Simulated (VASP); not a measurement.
**A VASP study of Cu2O (Cuprite) (PBEsol): structure first, properties next**

Aim: relax Cu2O (Cuprite) with PBEsol, compute its properties on that cell and hold them against experiment. The steps: full relaxation (PBEsol), second relaxation, density, ELF and potential (PBEsol), bands along the symmetry lines (PBEsol), total and projected DOS (PBEsol), zone-centre phonons (PBEsol), optical spectrum (PBEsol), field gradients at the nuclei (PBEsol), core levels (PBEsol), band structure (HSE06) and bands along the symmetry lines (TB-mBJ). The start is a cell from a database of measured crystal structures.

Main program and level: VASP 6.6.1; PBEsol; plane waves and PAW (Cu, O), in the first sound run; inputs show where later runs differ.

Experimental background.

For Cu2O, cuprite, simple cubic (powder, 293 K), “Phonons, Nature of Bonding and Their Relation to Anomalous Thermal Expansion Behavior of M2O (M=Au, Ag, Cu)” (2013, arxiv:1311.4701) quotes earlier work: lattice constant a (cubic lattice parameter) 4.268 Å [room-temperature value, includes thermal expansion effects].

For Cu2O, cuprite (literature value for bulk), “Importance of surface oxygen vacancies for ultrafast hot carrier relaxation and transport in Cu2O” (2021, arxiv:2103.03167) quotes earlier work: band gap (direct band gap, experimental column) 2.17 eV.

Most raw output is cut from this account.

### Step 1. The starting structure

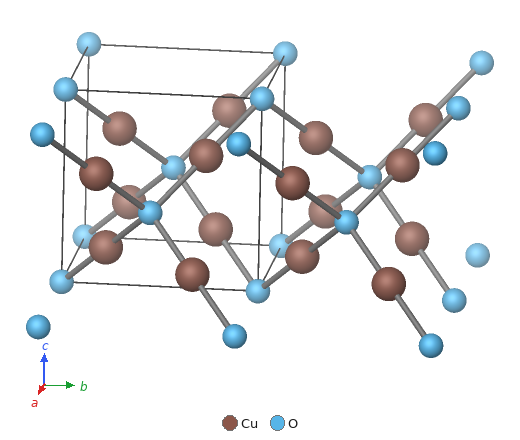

The starting structure, seen slightly off an axis (copper brown, oxygen blue). 2×2×1 cells are drawn. Bonds to atoms that aren't drawn are left out. Some periodic images of atoms are drawn too.

Coordinates:

```
Cu O
1.0
     4.26850    0.00000    0.00000
     0.00000    4.26850    0.00000
     0.00000    0.00000    4.26850
Cu O
4 2
Direct
  0.25000 0.25000 0.25000
  0.25000 0.75000 0.75000
  0.75000 0.75000 0.25000
  0.75000 0.25000 0.75000
  0.00000 0.00000 0.00000
  0.50000 0.50000 0.50000
```

### Step 2. Full relaxation (PBEsol)

The start need not lie at this functional's minimum. ISIF = 3 frees volume, shape and positions, and EDIFFG sets the threshold on forces and stress at which the search stops. PBEsol restores the gradient expansion of exchange and is tuned for the cells of solids.

INCAR

```
SYSTEM = Cu2O
PREC = Accurate
ENCUT = 520
EDIFF = 1E-06
NELM = 100
ISMEAR = 0
SIGMA = 0.05
LREAL = .FALSE.
ALGO = Normal
GGA = PS
NBANDS = 34
LASPH = .TRUE.
LORBIT = 11
LWAVE = .FALSE.
LCHARG = .FALSE.
KPAR = 4
IBRION = 2
NSW = 60
ISIF = 3
EDIFFG = -0.01
```

POSCAR

```
Cu2O
1.0
    4.2685000000      0.0000000000      0.0000000000
    0.0000000000      4.2685000000      0.0000000000
    0.0000000000      0.0000000000      4.2685000000
Cu O
4 2
Direct
    0.2500000000      0.2500000000      0.2500000000
    0.2500000000      0.7500000000      0.7500000000
    0.7500000000      0.7500000000      0.2500000000
    0.7500000000      0.2500000000      0.7500000000
    0.0000000000      0.0000000000      0.0000000000
    0.5000000000      0.5000000000      0.5000000000
```

KPOINTS

```
Automatic mesh
0
Gamma
5 5 5
0 0 0
```

PAW data sets: Cu and O (PBE family, release 64).

Run with:

```bash
$ mpirun -np 4 vasp_std
```

Run time: 13 s. Hardware: 4 MPI ranks of Intel Xeon 6975P-C (Granite Rapids), shared host; peak memory 0.73 GiB.

The gap is read on the k-mesh alone, so it is an upper bound where the band edges lie off the mesh. The PAW data sets were made with PBE, which is usual practice but a small mismatch for other functionals. The run keeps the 48 symmetry operations of its start, so it cannot find a distortion of lower symmetry.

Step by step:

| step | energy less that of the first step (eV) | largest force (eV/Å) | pressure (GPa) | volume (Å³) |
| --- | --- | --- | --- | --- |
| 1 | 0.0000 | 0.0000 | -3.17 | 77.77 |
| 2 | -0.0149 | 0.0000 | 1.56 | 74.92 |
| 3 | -0.0194 | 0.0000 | -0.04 | 75.84 |

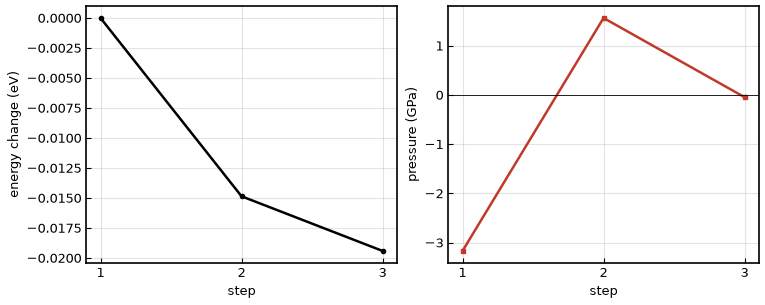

Energy and pressure along the relaxation.

| conventional cell, symmetrised | before | after | change |
| --- | --- | --- | --- |
| a (Å) | 4.269 | 4.233 | -0.8 % |
| b (Å) | 4.269 | 4.233 | -0.8 % |
| c (Å) | 4.269 | 4.233 | -0.8 % |
| volume (Å³/atom) | 12.96 | 12.64 | -2.5 % |

Final coordinates:

```
Cu O
1.0
     4.23281    0.00000    0.00000
     0.00000    4.23281    0.00000
     0.00000    0.00000    4.23281
Cu O
4 2
Direct
  0.25000 0.25000 0.25000
  0.25000 0.75000 0.75000
  0.75000 0.75000 0.25000
  0.75000 0.25000 0.75000
  0.00000 0.00000 0.00000
  0.50000 0.50000 0.50000
```

A gap read on the k-mesh alone can miss the band edges.

Numbers from this step:

```
electrons                       : 56
bands                           : 34
irreducible k-points            : 10
symmetry operations             : 48
free energy (TOTEN)             : -29.97 eV
Fermi energy                    : 5.044 eV
pressure                        : -0.04497 GPa
metallic                        : no
valence top at k                : 0, 0, 0
conduction bottom at k          : 0, 0, 0
least direct gap at k           : 0, 0, 0
SCF cycles over all ionic steps : 34
gap on the k-mesh               : 0.5489 eV
least direct gap on the k-mesh  : 0.5489 eV
```

It ends with forces that vanish by symmetry and a pressure of -0.04 GPa. The volume lies -2.5 % from that of the database's start, which holds the thermal and zero-point expansion of its experiment.

### Step 3. Second relaxation

A relaxation keeps the plane waves of the cell it began with, so it is repeated from the new cell, on a basis made for it.

INCAR is that of step 2.

POSCAR: that of step 2 with these lines changed.

```diff
@@ -2,5 +2,5 @@
 1.0
-    4.2685000000      0.0000000000      0.0000000000
-    0.0000000000      4.2685000000      0.0000000000
-    0.0000000000      0.0000000000      4.2685000000
+    4.2328119204      0.0000000000      0.0000000000
+    0.0000000000      4.2328119204      0.0000000000
+    0.0000000000      0.0000000000      4.2328119204
 Cu O
```

KPOINTS is that of step 2.

Run with:

```bash
$ mpirun -np 4 vasp_std
```

Run time: 6.8 s. Hardware: 4 MPI ranks; peak memory 0.71 GiB; 18 s of CPU time.

Little changed from the start: no atom moved by 0.005 Å and no cell edge by 0.1 %.

Numbers from this step:

```yaml
free_energy_toten: -29.96 eV
fermi_energy: 5.045 eV
pressure: -0.07354 GPa
scf_cycles_over_all_ionic_steps: 15
gap_on_the_k_mesh: 0.5491 eV
least_direct_gap_on_the_k_mesh: 0.5491 eV
```

It ends with forces that vanish by symmetry and a pressure of -0.07 GPa. The volume moved by under 0.01 %: the run met its threshold at the first step.

### Step 4. Density, ELF and potential (PBEsol)

A single point on the relaxed cell gives a clean self-consistent state, with density, ELF and potential written out.

INCAR: that of step 3 with these lines changed.

```diff
@@ -14,7 +14,5 @@
 LWAVE = .FALSE.
-LCHARG = .FALSE.
-KPAR = 4
-IBRION = 2
-NSW = 60
-ISIF = 3
-EDIFFG = -0.01
+LCHARG = .TRUE.
+ISIF = 2
+LELF = .TRUE.
+LVHAR = .TRUE.
```

POSCAR is that of step 3.

KPOINTS is that of step 3.

Run with:

```bash
$ mpirun -np 4 vasp_std
```

Run time: 6.2 s. Hardware: 4 MPI ranks; peak memory 0.49 GiB.

Numbers from this step:

| Property | Result |
| --- | --- |
| SCF cycles | 15 |
| bands | 36 |
| Fermi energy | 5.090 eV |
| pressure | -0.07746 GPa |

Valence electrons inside each PAW sphere by angular momentum. Sphere charges, by row:

| atom | s (e) | p (e) | d (e) | tot (e) |
| --- | --- | --- | --- | --- |
| Cu1 | 0.435 | 0.344 | 9.224 | 10 |
| Cu2 | 0.435 | 0.344 | 9.224 | 10 |
| Cu3 | 0.435 | 0.344 | 9.224 | 10 |
| Cu4 | 0.435 | 0.344 | 9.224 | 10 |
| O5 | 1.539 | 3.478 | 0 | 5.016 |
| O6 | 1.539 | 3.478 | 0 | 5.016 |

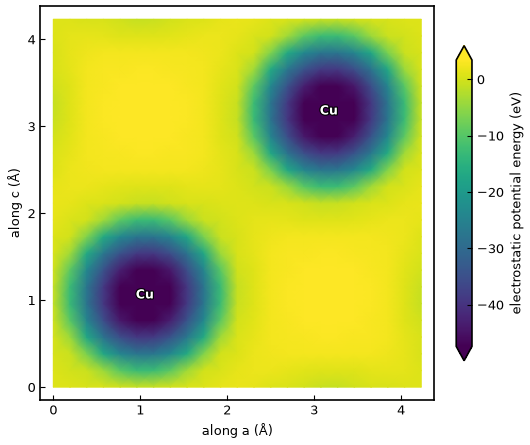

Electrostatic potential energy in the ac plane at fractional y = 0.250, with atoms of Cu within 0.2 Å of it. With pseudopotentials it is smooth inside the atoms' cores, unlike the true potential.

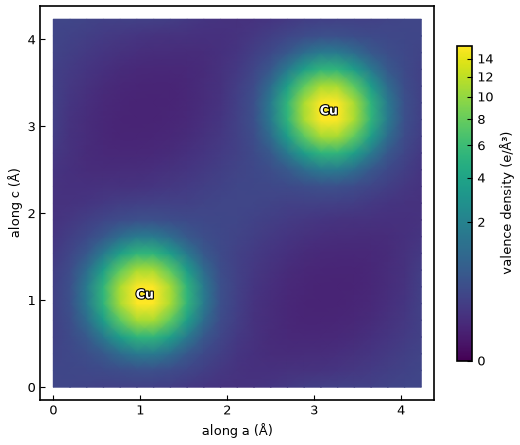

Valence density in the ac plane at fractional y = 0.250, with atoms of Cu within 0.2 Å of it. It is the smooth field of the valence electrons, not physical close to the nuclei. The colour scale is stretched toward low values.

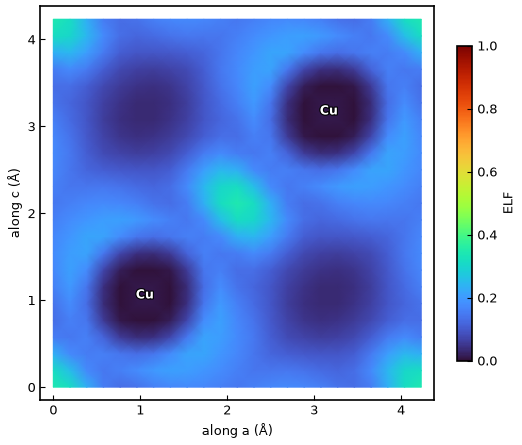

ELF in the ac plane at fractional y = 0.250, with atoms of Cu within 0.2 Å of it. It is the smooth field of the valence electrons, not physical close to the nuclei.

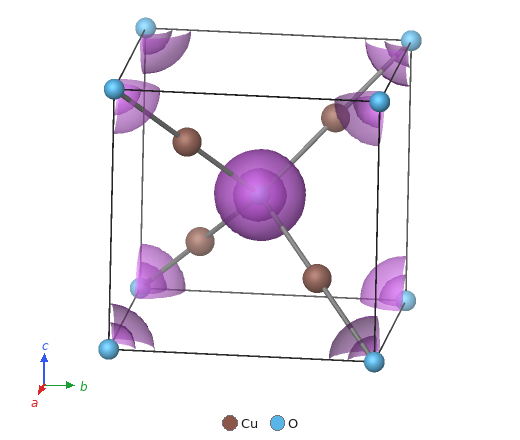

Surface of ELF = 0.76. Bonds to atoms that aren't drawn are left out.

In this run the pressure is -0.08 GPa, small enough to go on.

### Step 5. Bands along the symmetry lines (PBEsol)

The mesh alone shows little of the dispersion and can miss band extrema, so KPOINTS_OPT adds a path through the symmetry points after the self-consistent cycle.

INCAR

```
SYSTEM = Cu2O
PREC = Accurate
ENCUT = 520
EDIFF = 1E-06
NELM = 100
ISMEAR = 0
SIGMA = 0.05
LREAL = .FALSE.
ALGO = Normal
GGA = PS
NBANDS = 44
LASPH = .TRUE.
LORBIT = 11
LWAVE = .FALSE.
LCHARG = .FALSE.
KPAR = 4
```

POSCAR is that of step 4.

KPOINTS is that of step 4.

KPOINTS_OPT

```
Line mode
16
Line-mode
Reciprocal
  0.00000000   0.00000000   0.00000000 GAMMA
  0.00000000   0.50000000   0.00000000 X

  0.00000000   0.50000000   0.00000000 X
  0.50000000   0.50000000   0.00000000 M

  0.50000000   0.50000000   0.00000000 M
  0.00000000   0.00000000   0.00000000 GAMMA

  0.00000000   0.00000000   0.00000000 GAMMA
  0.50000000   0.50000000   0.50000000 R

  0.50000000   0.50000000   0.50000000 R
  0.00000000   0.50000000   0.00000000 X

  0.50000000   0.50000000   0.00000000 M
  0.50000000   0.50000000   0.50000000 R
```

Run with:

```bash
$ mpirun -np 4 vasp_std
```

The job ended after 23 s (4 MPI ranks; peak memory 0.79 GiB).

Numbers from this step:

```
SCF cycles                        : 14
bands                             : 44
Fermi energy                      : 5.107 eV
pressure                          : 0.02270 GPa
least gap on mesh and path        : 0.5487 eV
least direct gap on mesh and path : 0.5490 eV
```

The electronic bands at the labelled points (eV, zero at the valence-band top; v1 is the highest filled band, c1 the lowest empty one):

| point | v4 | v3 | v2 | v1 | c1 | c2 | c3 | c4 |
| --- | --- | --- | --- | --- | --- | --- | --- | --- |
| Γ | -1.61 | 0.00 | 0.00 | 0.00 | 0.55 | 1.11 | 1.11 | 8.02 |
| X | -1.23 | -1.23 | -0.41 | -0.41 | 2.28 | 2.28 | 4.18 | 4.18 |
| M | -1.24 | -1.24 | -0.68 | -0.68 | 1.88 | 1.88 | 3.87 | 3.87 |
| Γ | -1.61 | 0.00 | 0.00 | 0.00 | 0.55 | 1.11 | 1.11 | 8.02 |
| R | -1.03 | -0.58 | -0.58 | -0.58 | 2.37 | 2.37 | 2.37 | 4.93 |
| X | -1.23 | -1.23 | -0.41 | -0.41 | 2.28 | 2.28 | 4.18 | 4.18 |
| jump to M | -1.24 | -1.24 | -0.68 | -0.68 | 1.88 | 1.88 | 3.87 | 3.87 |
| R | -1.03 | -0.58 | -0.58 | -0.58 | 2.37 | 2.37 | 2.37 | 4.93 |

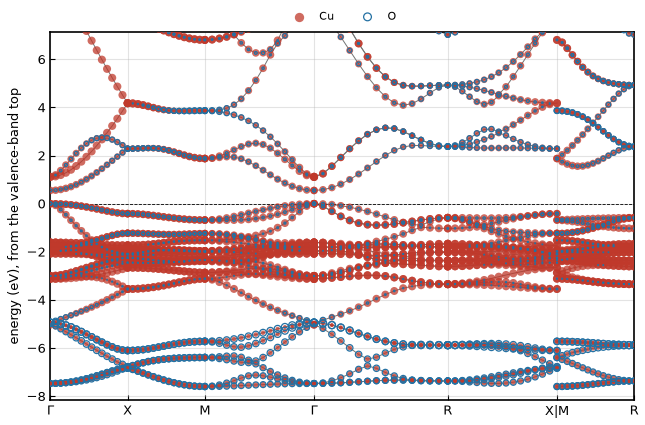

Electronic bands along the path; dots are coloured as in the legend, and their area grows with the weight.

The path finds the gap of the mesh within 0.02 eV, so the mesh comes close to both band edges.

### Step 6. Total and projected DOS (PBEsol)

A density of states needs more k-points than a total energy; ISMEAR = -5 takes tetrahedra, and LORBIT projects the states on the PAW spheres. The mesh is finer than in the run before.

INCAR: that of step 5 with these lines changed.

```diff
@@ -5,3 +5,3 @@
 NELM = 100
-ISMEAR = 0
+ISMEAR = -5
 SIGMA = 0.05
@@ -16 +16,2 @@
 KPAR = 4
+NEDOS = 2001
```

POSCAR is that of step 5.

KPOINTS

```
Automatic mesh
0
Gamma
8 8 8
0 0 0
```

Run with:

```bash
$ mpirun -np 4 vasp_std
```

The job ended after 13 s (4 MPI ranks; peak memory 0.91 GiB).

Numbers from this step:

```
irreducible k-points           : 35
free energy (TOTEN)            : -29.97 eV
Fermi energy                   : 4.827 eV
pressure                       : -0.02907 GPa
gap on the k-mesh              : 0.5490 eV
least direct gap on the k-mesh : 0.5490 eV
```

The density of states has structure finer than the step of the table below, so its rows give means over 1 eV, whole bins alone (the curve runs from -12.0 to 7.38 eV). Peaks (eV: height): total -7.5: 15.4, -5.9: 12.7, -2.4: 34.2, -1.9: 35.4; Cu d -2.9: 9.18, -2.4: 31.4, -1.9: 33.8, -1.3: 8.63; O p -7.5: 6.67, -6.8: 2.23, -5.9: 6.49, -1.3: 1.29; Cu p -7.5: 0.308, -5.9: 1.54, -1.3: 0.304, 2.6: 0.614; Cu s -7.5: 1.81, -3.2: 0.398, -0.7: 1.03, 6.8: 0.368.

States under -12.0 eV and over 7.4 eV are left out. Table of density of states by energy, zero at the valence-band top; means over each step; values in states/eV/cell:

| energy (eV) | total | Cu d | O p | Cu p | Cu s |
| --- | --- | --- | --- | --- | --- |
| -9 | 0 | 0 | 0 | 0 | 0 |
| -8 | 0.583 | 0.118 | 0.251 | 0.0135 | 0.0717 |
| -7 | 5.47 | 1.22 | 2.45 | 0.155 | 0.546 |
| -6 | 5.43 | 0.857 | 2.75 | 0.578 | 0.0834 |
| -5 | 0.575 | 0.0770 | 0.306 | 0.0646 | 0.00965 |
| -4 | 1.27 | 0.701 | 0.0484 | 0.0255 | 0.135 |
| -3 | 8.02 | 6.55 | 0.0771 | 0.100 | 0.195 |
| -2 | 22.8 | 21.3 | 0.269 | 0.131 | 0.0805 |
| -1 | 6.35 | 4.86 | 0.640 | 0.115 | 0.331 |
| 0 | 1.43 | 1.02 | 0.178 | 0.0104 | 0.125 |
| 1 | 0.350 | 0.181 | 0.0325 | 0.00968 | 0.0266 |
| 2 | 2.40 | 0.700 | 0.298 | 0.270 | 0.181 |
| 3 | 2.73 | 0.557 | 0.497 | 0.481 | 0.0594 |
| 4 | 1.59 | 0.297 | 0.259 | 0.258 | 0.0893 |
| 5 | 1.45 | 0.244 | 0.166 | 0.193 | 0.201 |
| 6 | 1.71 | 0.210 | 0.111 | 0.257 | 0.298 |

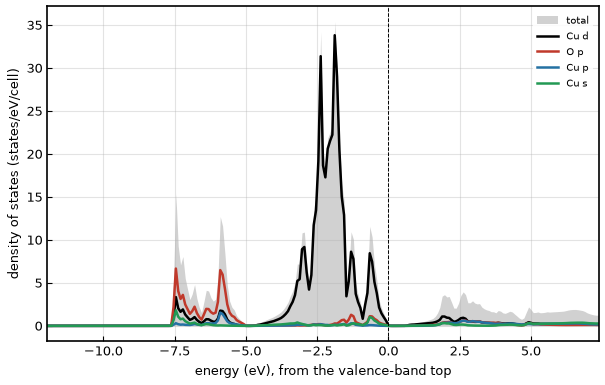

Density of states against energy.

The gap on this mesh is 0.55 eV. In the top eV of the valence band the largest shares in the PAW spheres are Cu d 73 %, O p 11 % and Cu s 8 %. The rest lies in smaller channels or between the spheres.

### Step 7. Zone-centre phonons (PBEsol)

Zone-centre modes test whether the atoms sit at a minimum within this cell. IBRION = 8 takes the force constants from linear response, which needs tightly converged orbitals.

INCAR

```
SYSTEM = Cu2O
PREC = Accurate
ENCUT = 520
EDIFF = 1E-08
NELM = 100
ISMEAR = 0
SIGMA = 0.05
LREAL = .FALSE.
ALGO = Normal
GGA = PS
NBANDS = 34
LASPH = .TRUE.
LORBIT = 11
LWAVE = .FALSE.
LCHARG = .FALSE.
KPAR = 4
IBRION = 8
ISIF = 2
```

POSCAR is that of step 6.

KPOINTS

```
Automatic mesh
0
Gamma
5 5 5
0 0 0
```

Run with:

```bash
$ mpirun -np 4 vasp_std
```

Run time: 43 s. Hardware: 4 MPI ranks; peak memory 1.3 GiB.

Energies printed during the response cycles are not total energies of the cell.

Numbers from this step:

```
bands                     : 34
irreducible k-points      : 10
pressure of the cell      : -0.04384 GPa
largest force of the cell : 0 eV/Å
Fermi energy              : 5.045 eV
```

Transverse limit, no LO-TO splitting. Modes at Γ, with each element's share of the kinetic energy:

| mode | frequency (cm⁻¹) | symmetry | Cu % | O % |
| --- | --- | --- | --- | --- |
| 1 | -0.9 | acoustic | 89 | 11 |
| 2 | -0.9 | acoustic | 89 | 11 |
| 3 | -0.9 | acoustic | 89 | 11 |
| 4 | 70.5 | T2u | 100 | 0 |
| 5 | 70.5 | T2u | 100 | 0 |
| 6 | 70.5 | T2u | 100 | 0 |
| 7 | 85.5 | Eu | 100 | 0 |
| 8 | 85.5 | Eu | 100 | 0 |
| 9 | 145.9 | T1u | 88 | 12 |
| 10 | 145.9 | T1u | 88 | 12 |
| 11 | 145.9 | T1u | 88 | 12 |
| 12 | 361.8 | A2u | 100 | 0 |
| 13 | 532.1 | T2g | 0 | 100 |
| 14 | 532.1 | T2g | 0 | 100 |
| 15 | 532.1 | T2g | 0 | 100 |
| 16 | 652.7 | T1u | 24 | 76 |
| 17 | 652.7 | T1u | 24 | 76 |
| 18 | 652.7 | T1u | 24 | 76 |

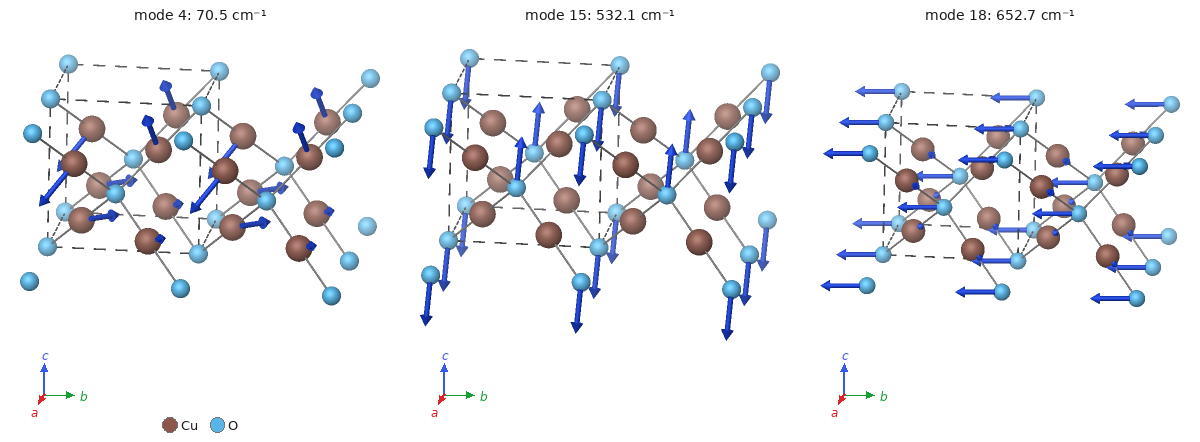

Displacement patterns of modes 4, 15 and 18 at Γ; arrows are exaggerated. Bonds to atoms that aren't drawn are left out. 2×2×1 cells are drawn. Some periodic images of atoms are drawn too.

The three acoustic modes lie within 0.9 cm⁻¹ of zero, and all others are real. By the characters of their eigenvectors the optical modes sort into (cm⁻¹) Raman active: T2g 532; infrared active: T1u 146, T1u 653; silent: T2u 71, Eu 85, A2u 362. With a centre of inversion no mode is active in both.

### Step 8. Optical spectrum (PBEsol)

LOPTICS sums transitions from filled to empty bands. The mesh is finer than in the run before. NBANDS is raised for it.

INCAR

```
SYSTEM = Cu2O
PREC = Accurate
ENCUT = 520
EDIFF = 1E-06
NELM = 100
ISMEAR = 0
SIGMA = 0.05
LREAL = .FALSE.
ALGO = Normal
GGA = PS
NBANDS = 76
LASPH = .TRUE.
LORBIT = 11
LWAVE = .FALSE.
LCHARG = .FALSE.
KPAR = 4
LOPTICS = .TRUE.
NEDOS = 1500
CSHIFT = 0.1
```

POSCAR is that of step 7.

KPOINTS

```
Automatic mesh
0
Gamma
8 8 8
0 0 0
```

Run with:

```bash
$ mpirun -np 4 vasp_std
```

It took 20 s on 4 MPI ranks; peak memory 1.6 GiB; 71 s of CPU time.

With so small a gap the low-energy part of the spectrum hangs on the few k-points near the gap and is not converged. These are independent-particle spectra without excitons or local fields, and fine structure depends on the mesh and on CSHIFT.

This step gave:

| Item | Value |
| --- | --- |
| SCF cycles | 13 |
| bands | 76 |
| irreducible k-points | 35 |
| Fermi energy | 5.028 eV |
| pressure | 0.1955 GPa |

The imaginary dielectric function, xx has structure finer than the step of the table below, so its rows give means over 2 eV, whole bins alone (the curve runs from 0 to 25.0 eV). Peaks (eV: height): 1.4: 4.78, 1.9: 4.43, 3.1: 14.5, 3.6: 12.3.

Imaginary dielectric function, xx against photon energy; means over each step:

| photon energy (eV) | imaginary dielectric function, xx |
| --- | --- |
| 2 | 5.37 |
| 4 | 9.74 |
| 6 | 3.49 |
| 8 | 2.93 |
| 10 | 2.12 |
| 12 | 1.66 |
| 14 | 1.25 |
| 16 | 1.10 |
| 18 | 1.04 |
| 20 | 0.778 |
| 22 | 0.588 |

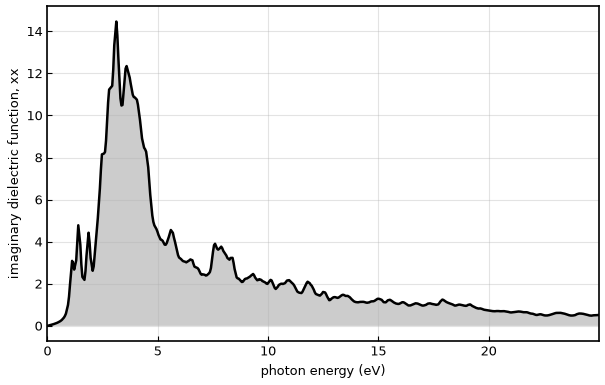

Imaginary dielectric function, xx against photon energy.

Table of real dielectric function, xx by photon energy:

| photon energy (eV) | real dielectric function, xx |
| --- | --- |
| 0.0 | 10.0 |
| 2.5 | 12.6 |
| 5.0 | -1.06 |
| 7.5 | 1.82 |
| 10.0 | 0.379 |
| 12.5 | 0.278 |
| 15.0 | 0.493 |
| 17.5 | 0.535 |
| 20.0 | 0.349 |
| 22.5 | 0.513 |

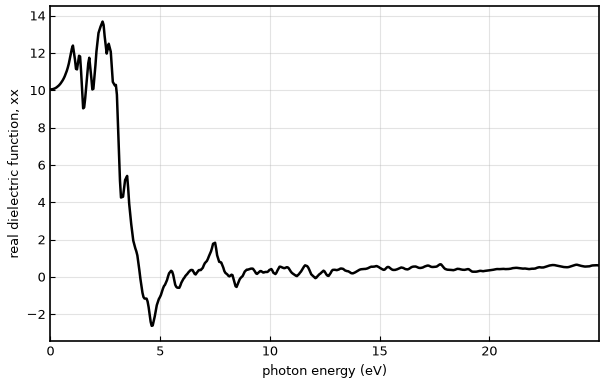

Real dielectric function, xx, plotted against photon energy.

The mean of ε2 over directions passes 5 % of its top at 0.93 eV, against a least direct gap of 0.55 eV on this mesh, so the first direct transitions are weak, forbidden or few.

(Continued in part 2 of 2.)

[Lines on the potential files, build, host, timing and source positions are cut from VASP's logs without a mark.]

[Logs are printed without paths, hosts, clocks, repeated set-up lines and the standing remarks that a program may print on its own settings, such as how far it seeks lower states.]

[Hosts, paths, dates, database ids (printed as entryN), source tags and the programs' standing remarks are cut or masked in the printed files.]

[A measured line is paired with the nearest computed mode of its activity, which favours agreement.]

[In band tables of VASP the shares of atoms and orbitals are scaled to a sum of 1 inside the atoms' spheres.]
